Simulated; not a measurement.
# Relaxation around Ca on the Si site in Si₃N₄

Ca on the Si site in Si₃N₄, a crystal with space group P6₃/m: charge state +1, in a supercell of 126 atoms whose total spin moment was set to 3 μB. The atoms were relaxed with PBEsol.

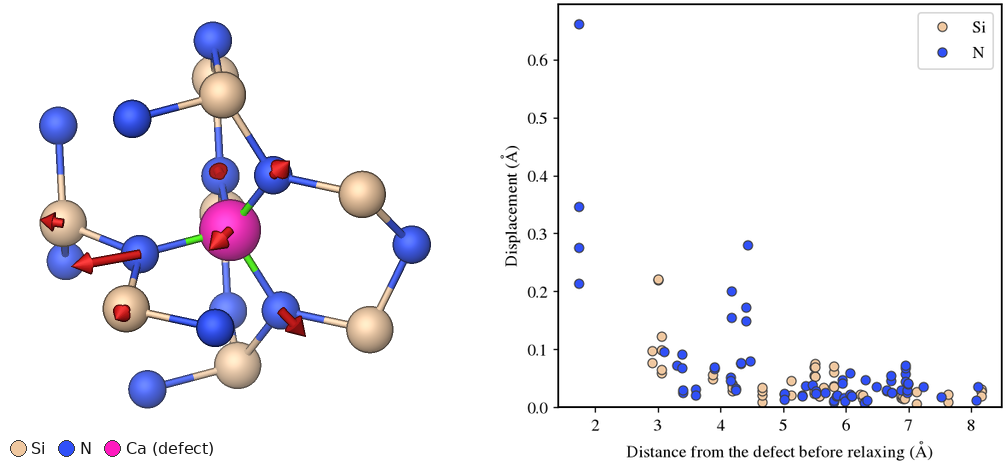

Left: the surroundings of the defect before relaxing, with arrows 2 times as long as the displacements. Right: how far each other atom moves.

The nearest neighbours of the Ca atom are four N. Their distance from it grows from 1.74 to 2.13 Å on average. They don't all do so alike: afterwards they lie between 2.10 and 2.18 Å away. Ca itself leaves the site's centre by 0.31 Å. The largest displacement of another atom is 0.66 Å; beyond 4.4 Å, half the shortest distance between a defect and its periodic image, no atom moves by more than 0.28 Å.

Run time: 15 min on 4 threads of Intel Xeon Platinum 8259CL at 2.50GHz (Skylake/Cascade Lake), shared host (relaxation of atoms, PBEsol, spin-polarised, CaSi53N72, 126 atoms, charge +1, k-mesh 1×1×1, cutoff 420 eV).
